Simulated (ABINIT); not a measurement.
# Quasiparticle gap of Li2O (Fm-3m) in ABINIT, part 2 of 2

Aim: the G0W0 gap of Li2O (Fm-3m) on LDA, step by step.

ABINIT 10.8.3; LDA and many-body steps on it, plane waves. Known limits of the many-body steps: not at the basis limit; coarse k mesh.

So far. Step 2 (Ground state): The gap is indirect, with the least direct gap 0.47 eV higher. Step 3 (Bands along the symmetry lines): The gap is 4.840 eV, as in the run before at this level.

## (4) Empty states on the mesh, 4×4×4 mesh, 28 bands

Level of this step: DFT, LDA, plane waves, norm-conserving pseudopotentials (ABINIT).

The sums over transitions need many empty states on a uniform mesh; this step solves for them.

run.abi

```
acell 3*1.0 Angstrom
rprim 
  -0.000000000000 2.305000000000 2.305000000000
  2.305000000000 0.000000000000 2.305000000000
  2.305000000000 2.305000000000 -0.000000000000
ntypat 2
znucl 3 8
natom 3
typat 1 1 2
xred 
  0.250000000000 0.250000000000 0.250000000000
  0.750000000000 0.750000000000 0.750000000000
  0.000000000000 0.000000000000 0.000000000000
pp_dirpath "pseudos"
pseudos "Li.upf, O.upf"
ecut 36
ngkpt 4 4 4
nshiftk 1
shiftk 0 0 0
kptopt 1
chksymbreak 0
iscf -2
irdden 1
istwfk *1
nband 28
nbdbuf 4
tolwfr 1e-09
nstep 60
prtvol 0
indata_prefix "in"
outdata_prefix "out"
tmpdata_prefix "tmp"
```

Run with:

```
$ OMP_NUM_THREADS=1 mpirun -n 4 abinit run.abi > log
```

Numbers of over 12 decimals in the logs are rounded to 6 here.

Output:

```text
.Version 10.8.3 of ABINIT. v10.8.2 released Aug 2026.

 Symmetries : space group Fm -3 m (#225); Bravais cF (face-center cubic)
[... echo of the input left out ...]
== DATASET  1 ==================================================================
-   mpi_nproc: 4, omp_nthreads: 1 (-1 if OMP is not activated)

--- !DatasetInfo
iteration_state: {dtset: 1, }
dimensions: {natom: 3, nkpt: 8, mband: 28, nsppol: 1, nspinor: 1, nspden: 1, mpw: 1724, }
cutoff_energies: {ecut:  36.0, pawecutdg:  -1.0, }
electrons: {nelect:   1.20000000E+01, charge:   0.00000000E+00, occopt:   1.00000000E+00, tsmear:   1.00000000E-02, }

 Real(R)+Recip(G) space primitive vectors, cartesian coordinates (Bohr,Bohr^-1):
 R(1)=  0.0000000  4.3558187  4.3558187  G(1)= -0.1147890  0.1147890  0.1147890
 R(2)=  4.3558187  0.0000000  4.3558187  G(2)=  0.1147890 -0.1147890  0.1147890
 R(3)=  4.3558187  4.3558187  0.0000000  G(3)=  0.1147890  0.1147890 -0.1147890
 Unit cell volume ucvol=  1.6528726E+02 bohr^3
 Angles (23,13,12)=  6.00000000E+01  6.00000000E+01  6.00000000E+01 degrees

 getcut: wavevector=  0.0000  0.0000  0.0000  ngfft=  36  36  36
         ecut(hartree)=     36.000   => boxcut(ratio)=   2.16372

--- Pseudopotential description ------------------------------------------------
- Li Generated using ONCVPSP code by D. R. Hamann
-  3.00000   3.00000  180309                  znucl, zion, pspdat
12 -1012 1 -1 1944                            pspcod,pspxc,lmax,lloc,mmax
     nproj     2     2     0
  pspatm : epsatm=    2.61415252
         --- l  ekb(1:nproj) -->
             0   -4.854561   -1.448487
             1   -2.179236   -0.444438
 pspatm: atomic psp has been read  and splines computed

- O Generated using ONCVPSP code by D. R. Hamann
-  8.00000   6.00000  201201                  znucl, zion, pspdat
12 -1012 2 -1 926                             pspcod,pspxc,lmax,lloc,mmax
     nproj     2     2     1
  pspatm : epsatm=    6.27558587
         --- l  ekb(1:nproj) -->
             0    6.026028    0.816167
[...]
2   -1.033686
 pspatm: atomic psp has been read  and splines computed

--------------------------------------------------------------------------------

================================================================================
 prteigrs : about to open file out_EIG
 Non-SCF case, kpt    1 (  0.00000  0.00000  0.00000), residuals and eigenvalues=
  8.96E-11  7.88E-10  3.53E-11  5.61E-11  3.06E-10  6.39E-10  4.29E-11  5.89E-11
  9.83E-11  1.99E-10  5.41E-11  1.99E-10  4.87E-10  3.47E-10  7.61E-10  1.68E-10
  2.79E-10  8.02E-10  2.92E-10  2.64E-10  2.09E-10  2.37E-10  7.16E-10  8.62E-10
  8.89E-10  4.39E-09  5.54E-08  3.21E-08
 -1.5168E+00 -1.5030E+00 -5.3255E-01  2.1147E-02  2.1147E-02  2.1147E-02
  2.1616E-01  4.4960E-01  4.4960E-01  4.4960E-01  7.1287E-01  7.1287E-01
  7.1287E-01  8.0282E-01  8.0282E-01  1.0361E+00  1.0361E+00  1.0361E+00
  1.0451E+00  1.2050E+00  1.7284E+00  1.7284E+00  1.7284E+00  1.8095E+00
  1.8095E+00  1.8613E+00  1.8613E+00  1.8613E+00
 prteigrs : prtvol=0 or 1, do not print more k-points.

--- !ResultsGS
iteration_state: {dtset: 1, }
comment   : Summary of ground state results
lattice_vectors:
- [ -0.0000000,   4.3558187,   4.3558187, ]
- [  4.3558187,   0.0000000,   4.3558187, ]
- [  4.3558187,   4.3558187,  -0.0000000, ]
lattice_lengths: [   6.16006,    6.16006,    6.16006, ]
lattice_angles: [ 60.000,  60.000,  60.000, ] # degrees, (23, 13, 12)
lattice_volume:   1.6528726E+02
convergence: {deltae:  0.000E+00, res2:  0.000E+00, residm:  9.601E-10, diffor:  0.000E+00, }
etotal    :  -3.08752226E+01
entropy   :   0.00000000E+00
fermie    :   2.11466889E-02
cartesian_stress_tensor: null
pressure_GPa: null
xred      :
- [  2.5000E-01,   2.5000E-01,   2.5000E-01, Li]
- [  7.5000E-01,   7.5000E-01,   7.5000E-01, Li]
- [  0.0000E+00,   0.0000E+00,   0.0000E+00,  O]
cartesian_forces: null
force_length_stats: {min: null, max: null, mean: null, }

 Integrated electronic density in atomic spheres:
 ------------------------------------------------
 Atom  Sphere_radius  Integrated_density
[...]
================================================================================

 ----iterations are completed or convergence reached----

 Mean square residual over all n,k,spin=   31.792E-11; max=  96.006E-11
 reduced coordinates (array xred) for    3 atoms
[...]
0.750000000000      0.750000000000      0.750000000000
       0.000000000000      0.000000000000      0.000000000000

 cartesian coordinates (angstrom) at end:
    1      1.152500     1.152500     1.152500
    2      3.457500     3.457500     3.457500
    3      0.000000     0.000000     0.000000
 length scales=  1.889726125908  1.889726125908  1.889726125908 bohr
              =  1.000000000000  1.000000000000  1.000000000000 angstroms
 prteigrs : about to open file out_EIG
 Eigenvalues (hartree) for nkpt=   8  k points:
 kpt#   1, nband= 28, wtk=  0.01563, kpt=  0.0000  0.0000  0.0000 (reduced coord)
  -1.51679   -1.50300   -0.53255    0.02115    0.02115    0.02115    0.21616    0.44960
   0.44960    0.44960    0.71287    0.71287    0.71287    0.80282    0.80282    1.03605
   1.03605    1.03605    1.04509    1.20495    1.72840    1.72840    1.72840    1.80955
   1.80955    1.86131    1.86131    1.86131
 prteigrs : prtvol=0 or 1, do not print more k-points.

== END DATASET(S) ==============================================================
================================================================================

 -outvars: echo values of variables after computation  --------
            nband          28
             nkpt           8
          spgroup         225
 [... the other variables as echoed above ...]

 Calculation completed.
```

Wall time 3 s (4 MPI ranks of Arm Neoverse V1, shared host); peak memory 0.27 GiB; 12 s of CPU time.

This step gave:

| Property | Result |
| --- | --- |
| gap | 4.840 eV |
| k of the valence top | 0, 0, 0 |
| k of the conduction bottom | 0.5, 0.5, 0 |
| least direct gap | 5.306 eV |
| k points computed | 8 |
| lowest point of the top converged band, above the valence top | 40.42 eV |

On this mesh the gap is 4.840 eV.

## (5) Screening, 4×4×4 mesh, 24 bands, screening to 108.8 eV

The RPA dielectric matrix is built and inverted for each q.

This step: RPA screening on LDA, plane waves, norm-conserving pseudopotentials.

Edit run.abi of step 4 so:

```diff
@@ -21,10 +21,11 @@
 chksymbreak 0
-iscf -2
-irdden 1
 istwfk *1
-nband 28
-nbdbuf 4
-tolwfr 1e-09
-nstep 60
-prtvol 0
+occopt 1
+irdwfk 1
+optdriver 3
+nband 24
+ecuteps 4
+inclvkb 2
+awtr 1
+symchi 1
 indata_prefix "in"
```

Output:

```text
.Version 10.8.3 of ABINIT. v10.8.2 released Aug 2026.

 Symmetries : space group Fm -3 m (#225); Bravais cF (face-center cubic)
[... echo of the input left out ...]
== DATASET  1 ==================================================================
-   mpi_nproc: 4, omp_nthreads: 1 (-1 if OMP is not activated)

--- !DatasetInfo
iteration_state: {dtset: 1, }
dimensions: {natom: 3, nkpt: 8, mband: 24, nsppol: 1, nspinor: 1, nspden: 1, mpw: 1724, }
cutoff_energies: {ecut:  36.0, pawecutdg:  -1.0, }
electrons: {nelect:   1.20000000E+01, charge:   0.00000000E+00, occopt:   1.00000000E+00, tsmear:   1.00000000E-02, }

 SCREENING: Calculation of the susceptibility and dielectric matrices

 Based on a program developped by R.W. Godby, V. Olevano, G. Onida, and L. Reining.
 Incorporated in ABINIT by V. Olevano, G.-M. Rignanese, and M. Torrent.
.Using double precision arithmetic ; gwpc =  8

[... cell and pseudopotentials left out ...]
--------------------------------------------------------------------------------

 ==== K-mesh for the wavefunctions ====
 Number of points in the irreducible wedge :     8
[... list of points left out ...]
 Together with 48 symmetry operations and time-reversal symmetry
 yields    64 points in the full Brillouin Zone.

 ==== Q-mesh for the screening function ====
 Number of points in the irreducible wedge :     8
[... list of points left out ...]
 Together with 48 symmetry operations and time-reversal symmetry
 yields    64 points in the full Brillouin Zone.

 setmesh: FFT mesh size selected  =    24x   24x   24
          total number of points  =        13824

 vcoul_init : cutoff-mode = AUXILIARY_FUNCTION
 q-points for optical limit:   1
     1)      0.000010    0.000020    0.000030

- screening: taking advantage of time-reversal symmetry
- Maximum band index for partially occupied states nbvw = 6
- Remaining bands to be divided among processors   nbcw = 18
- Number of bands treated by each node ~4

 Number of electrons calculated from density =   12.0000; Expected =   12.0000
 average of density, n =  0.072601
 r_s =    1.4870
 omega_plasma =   25.9912 [eV]

 calculating chi0 at frequencies [eV] :
  1    0.000000E+00    0.000000E+00
  2    0.000000E+00    2.599121E+01

--------------------------------------------------------------------------------
  q-point number  1        q = ( 0.000000, 0.000000, 0.000000) [r.l.u.]
--------------------------------------------------------------------------------
[... chi0 elements left out ...]
 For q-point:  0.000010 0.000020 0.000030
  dielectric constant =   2.8207
  dielectric constant without local fields =   3.0526

  Average fulfillment of the sum rule on Im[epsilon] for q-point    1 :     32.12  [%]
[... wings left out ...]
  q-point number  2        q = ( 0.250000, 0.000000, 0.000000) [r.l.u.]
--------------------------------------------------------------------------------
[... chi0 elements left out ...]
  Average fulfillment of the sum rule on Im[epsilon] for q-point    2 :     55.41  [%]

 [... 6 further q-points ...]
```

Run time: 3.1 s. Hardware: 4 MPI ranks; peak memory 0.29 GiB.

This step gave:

* ε∞ with local fields, on this mesh, along the program's q direction: 2.821
* the same without local fields: 3.053
* plasma frequency: 25.99 eV
* plane waves in the screening matrix: 59

Local fields lower ε∞ by 8 %. On a Γ-centred mesh this coarse the value itself is usually too large, while a short band sum pulls it down.

## (6) Self-energy, 4×4×4 mesh, 24 bands, screening to 108.8 eV

The self-energy is evaluated for the states that the input lists, and the levels follow from it, in one-shot runs by the linearised quasiparticle equation.

This step: G0W0 on LDA, plane waves, norm-conserving pseudopotentials.

Edit run.abi of step 5 so:

```diff
@@ -24,8 +24,17 @@
 irdwfk 1
-optdriver 3
+optdriver 4
 nband 24
+gwcalctyp 0
+ecutsigx 36
+symsigma 1
+nkptgw 2
+kptgw 
+  0.0000000000 0.0000000000 0.0000000000
+  0.5000000000 0.5000000000 0.0000000000
+bdgw 
+  4 10
+  5 9
 ecuteps 4
-inclvkb 2
-awtr 1
-symchi 1
+irdscr 1
+ppmodel 1
 indata_prefix "in"
```

Output:

```text
.Version 10.8.3 of ABINIT. v10.8.2 released Aug 2026.

 Symmetries : space group Fm -3 m (#225); Bravais cF (face-center cubic)
[... echo of the input left out ...]
== DATASET  1 ==================================================================
-   mpi_nproc: 4, omp_nthreads: 1 (-1 if OMP is not activated)

--- !DatasetInfo
iteration_state: {dtset: 1, }
dimensions: {natom: 3, nkpt: 8, mband: 24, nsppol: 1, nspinor: 1, nspden: 1, mpw: 1724, }
cutoff_energies: {ecut:  36.0, pawecutdg:  -1.0, }
electrons: {nelect:   1.20000000E+01, charge:   0.00000000E+00, occopt:   1.00000000E+00, tsmear:   1.00000000E-02, }

 SIGMA: Calculation of the GW corrections

 Based on a program developped by R.W. Godby, V. Olevano, G. Onida, and L. Reining.
 Incorporated in ABINIT by V. Olevano, G.-M. Rignanese, and M. Torrent.
.Using double precision arithmetic ; gwpc =  8

[... cell and pseudopotentials left out ...]
--------------------------------------------------------------------------------

 ==== K-mesh for the wavefunctions ====
 Number of points in the irreducible wedge :     8
[... list of points left out ...]
 Together with 48 symmetry operations and time-reversal symmetry
 yields    64 points in the full Brillouin Zone.

 ==== Q-mesh for screening function ====
 Number of points in the irreducible wedge :     8
[... list of points left out ...]
 Together with 48 symmetry operations and time-reversal symmetry
 yields    64 points in the full Brillouin Zone.

 vcoul_init : cutoff-mode = AUXILIARY_FUNCTION
 q-points for optical limit:   1
     1)      0.000010    0.000020    0.000030
 setmesh: FFT mesh size selected  =    36x   36x   36
          total number of points  =        46656

 Number of electrons calculated from density =   12.0000; Expected =   12.0000
 average of density, n =  0.072601
 r_s =    1.4870
 omega_plasma =   25.9912 [eV]

 === KS Band Gaps ===
  >>>> For spin  1
   Minimum direct gap =   5.3066 [eV], located at k-point      :   0.0000  0.0000  0.0000
   Fundamental gap    =   4.8404 [eV], Top of valence bands at :   0.0000  0.0000  0.0000
                                       Bottom of conduction at :   0.5000  0.5000  0.0000
 SIGMA fundamental parameters:
 PLASMON POLE MODEL  1
 number of plane-waves for SigmaX                 1687
 number of plane-waves for SigmaC and W             59
 number of plane-waves for wavefunctions          1687
 number of bands                                    24
 number of independent spin polarizations            1
 number of spinorial components                      1
 number of k-points in IBZ                           8
 number of q-points in IBZ                           8
 number of symmetry operations                      48
 number of k-points in BZ                           64
 number of q-points in BZ                           64
 number of frequencies for dSigma/dE                 9
 frequency step for dSigma/dE [eV]                0.25
 number of omega for Sigma on real axis              0
 max omega for Sigma on real axis  [eV]           0.00
 zcut for avoiding poles [eV]                     0.10

 EPSILON^-1 parameters (SCR file):
 dimension of the eps^-1 matrix on file             59
 dimension of the eps^-1 matrix used                59
 number of plane-waves for wavefunctions          1687
 number of bands                                    24
 number of q-points in IBZ                           8
 number of frequencies                               2
 number of real frequencies                          1
 number of imag frequencies                          1

 matrix elements of self-energy operator (all in [eV])

 Perturbative Calculation

--- !SelfEnergy_ee
iteration_state: {dtset: 1, }
kpoint     : [   0.000,    0.000,    0.000, ]
spin       : 1
KS_gap     :    5.307
QP_gap     :    7.710
Delta_QP_KS:    2.403
data: !SigmaeeData |
     Band     E0 <VxcDFT>   SigX SigC(E0)      Z dSigC/dE  Sig(E)    E-E0       E
        4   0.575 -19.074 -24.686   4.403   0.792  -0.263 -20.031  -0.958  -0.382
        5   0.575 -19.074 -24.686   4.403   0.792  -0.263 -20.031  -0.958  -0.382
        6   0.575 -19.074 -24.686   4.403   0.792  -0.263 -20.031  -0.958  -0.382
        7   5.882 -10.964  -6.079  -3.180   0.848  -0.179  -9.518   1.446   7.328
        8  12.234  -9.780  -3.533  -3.542   0.859  -0.164  -7.456   2.324  14.559
        9  12.234  -9.780  -3.533  -3.542   0.859  -0.164  -7.456   2.324  14.559
       10  12.234  -9.780  -3.533  -3.542   0.859  -0.164  -7.456   2.324  14.559

--- !SelfEnergy_ee
iteration_state: {dtset: 1, }
kpoint     : [   0.500,    0.500,    0.000, ]
spin       : 1
KS_gap     :    6.272
QP_gap     :    8.905
Delta_QP_KS:    2.632
data: !SigmaeeData |
     Band     E0 <VxcDFT>   SigX SigC(E0)      Z dSigC/dE  Sig(E)    E-E0       E
        5  -0.856 -17.100 -22.866   4.293   0.791  -0.265 -18.265  -1.165  -2.021
        6  -0.856 -17.100 -22.866   4.293   0.791  -0.265 -18.265  -1.165  -2.021
        7   5.416  -8.711  -3.876  -3.128   0.859  -0.164  -7.244   1.468   6.884
        8  13.891 -12.976  -5.959  -3.975   0.816  -0.225 -10.493   2.483  16.374
        9  13.891 -12.976  -5.959  -3.975   0.816  -0.225 -10.493   2.483  16.374

== END DATASET(S) ==============================================================
================================================================================

 -outvars: echo values of variables after computation  --------
           etotal      0.0000000000E+00
            nband          24
             nkpt           8
          spgroup         225
 [... the other variables as echoed above ...]

 Calculation completed.
```

Elapsed: 2.3 s, on 4 MPI ranks; peak memory 0.13 GiB; 8.7 s of CPU time.

This step gave:

| Item | Value |
| --- | --- |
| G0W0 gap on the points computed | 7.266 eV |
| starting gap on the mesh | 4.840 eV |
| k of the valence top | 0, 0, 0 |
| k of the conduction bottom | 0.5, 0.5, 0 |
| Z at the valence top | 0.792 |
| Z at the conduction bottom | 0.859 |
| least direct G0W0 gap on the computed points | 7.71 eV |

The gap on the mesh goes from 4.84 eV to 7.27 eV, a correction of +2.43 eV.

Limits: finite bands, cutoff and mesh; coarse k mesh. v1 is the top filled band, c1 the lowest empty one. The levels before and after the correction (eV, zero at the valence-band top of each column):

```
           conduction bottom  valence top
Kohn-Sham               4.84         0.00
     G0W0               7.27         0.00
```

```csv
,level,energy (eV)
Kohn-Sham,Γ v3-v1,0.000
Kohn-Sham,Γ c1,5.306
Kohn-Sham,Γ c2-c4,11.659
Kohn-Sham,(0.5 0.5 0) v2-v1,-1.432
Kohn-Sham,(0.5 0.5 0) c1,4.840
Kohn-Sham,(0.5 0.5 0) c2-c3,13.316
G0W0,Γ v3-v1,0.000
G0W0,Γ c1,7.710
G0W0,Γ c2-c4,14.941
G0W0,(0.5 0.5 0) v2-v1,-1.639
G0W0,(0.5 0.5 0) c1,7.266
G0W0,(0.5 0.5 0) c2-c3,16.756
```

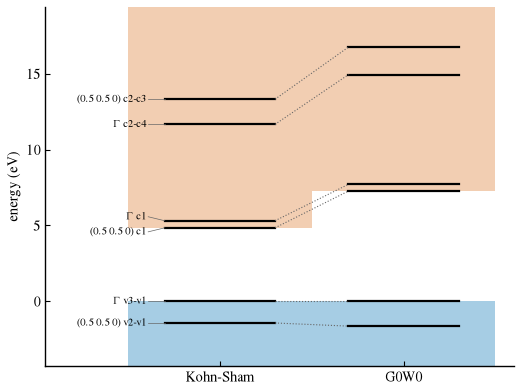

Levels before and after the correction. Shaded: valence and conduction bands.

## (7) Where the time went

Times are wall times on 4 MPI ranks of Arm Neoverse V1, shared host, good to a factor of about two.

| step | time | share | memory (GiB) |
| --- | --- | --- | --- |
| ground state | 6.6 s | 33 % | 0.33 |
| bands along the symmetry lines | 4.7 s | 24 % | 0.31 |
| empty states on the mesh | 3 s | 15 % | 0.27 |
| screening | 3.1 s | 16 % | 0.29 |
| self-energy | 2.3 s | 12 % | 0.13 |

## (8) Outcome

| Quantity | Value |
| --- | --- |
| LDA gap | 4.84 eV, indirect |
| G0W0 gap on the mesh | 7.27 eV |
| GW settings | 4×4×4 mesh, 24 bands, screening to 108.8 eV, Godby-Needs plasmon pole |
| known limits | not at the basis limit; coarse k mesh |

**Reading.** G0W0 moves the gap on the mesh from 4.84 eV to 7.27 eV (+2.43 eV), with Z of 0.79 and 0.86 at the edges. Local fields lower the RPA ε∞ on this mesh from 3.05 to 2.82; a Γ-centred mesh this coarse tends to raise both, most where the direct gap is narrow, while a short band sum lowers them. Only 2 of the mesh's irreducible points were corrected, so a valley elsewhere could overtake. Bands and cutoff are finite, so the gap is not at the basis limit. The miss can reach some tenths of an eV and take either sign; the mesh is an error of its own. In the G0W0 run levels were corrected at 2 k points alone, so a gap called «on the mesh» is the least over those, and an edge elsewhere would be missed. The 4×4×4 mesh is coarse for this cell, which bears on the long-range parts of exchange and screening.

[Paths, hosts, dates, memory and timing lines, banners, echoed tables and standing remarks are left out of the program output.]

[Logs are printed without paths, hosts, clocks, repeated set-up lines and the standing remarks that a program may print on its own settings, such as how far it seeks lower states.]

[Runs of the session that timed out or met a known fault of the program may be left out.]

[Hosts, paths, dates, database ids (printed as entryN), source tags and the programs' standing remarks are cut or masked in the printed files.]

[G0W0 gaps are taken among the corrected bands and points alone; a level outside them can change the order at an edge.]

[Where the unnamed code stands beside ABINIT at settings called matched, ABINIT's density can come from a denser mesh and the files from another edition; pairs whose starting gaps differed by over 0.03 eV were left out, so agreement reads better than it is.]
